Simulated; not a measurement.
# Relaxation around a Cu vacancy in AlCuCl₄

A Cu vacancy in AlCuCl₄, a crystal with space group P4̄2c: neutral, in a supercell of 47 atoms whose total spin moment was set to 1 μB. The atoms were relaxed with PBEsol.

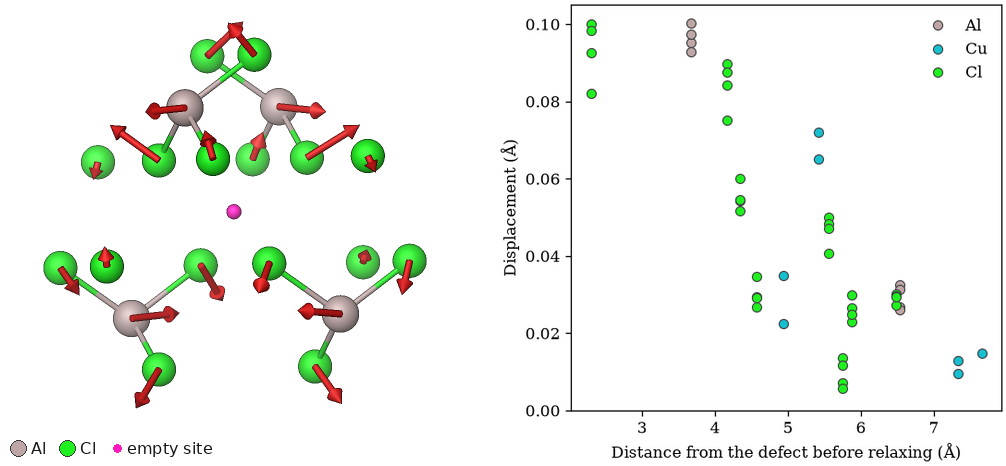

Left: the surroundings of the defect before relaxing, with arrows 15 times as long as the displacements. Right: how far each atom moves.

The nearest neighbours of the empty site are four Cl. Their distance from it grows from 2.29 to 2.37 Å on average. The largest displacement is 0.10 Å; beyond 5.4 Å, half the shortest distance between a defect and its periodic image, no atom moves by more than 0.05 Å.

The run (relaxation of atoms, PBEsol, spin-polarised, Al8Cu7Cl32, 47 atoms, k-mesh 1×1×1, cutoff 420 eV) took 2.3 min on 4 threads of Arm Neoverse V2, shared host.
